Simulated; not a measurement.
# Zone-centre vibrations of Cs₂O₂

Cs₂O₂, orthorhombic, space group Immm (No. 71); a = 4.186 Å, b = 6.206 Å and c = 7.298 Å. The modes were computed with LDA by linear response (a plane-wave cutoff of 420 eV and 8 × 8 × 8 k-points), at the computed lattice constants. Each line is drawn with a width of 12 cm⁻¹, chosen for the plot; the lines are those of transverse modes, and the longitudinal ones of polar modes lie higher.

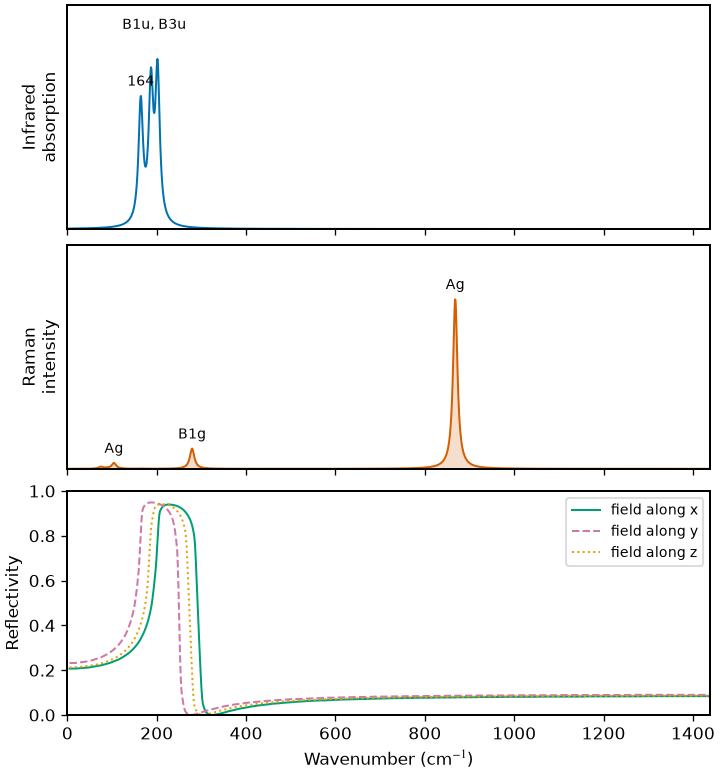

## Exercises

1. At which wavenumber is the strongest infrared line?
2. How many lines does the infrared spectrum show, counting those above 3 % of the strongest?
3. Is there a mode that shows in both spectra, and what does that say about the crystal?

## Answers

1. 201.9 cm⁻¹.
2. Three, although there are 9 optical modes at the zone centre.
3. No. That fits a crystal with a centre of inversion.

With the field along x more than 80 % of the light is reflected from about 205 to 285 cm⁻¹: the reststrahlen band. The reflectivity treats each mode as an oscillator whose damping is assumed to be 2 % of its frequency.

Cost of the run (DFPT phonons and Raman tensors, LDA, CsO, 4 atoms, k-mesh 8×8×8, cutoff 420 eV): 14 min of wall time on 4 threads of Arm Neoverse N1, shared host.
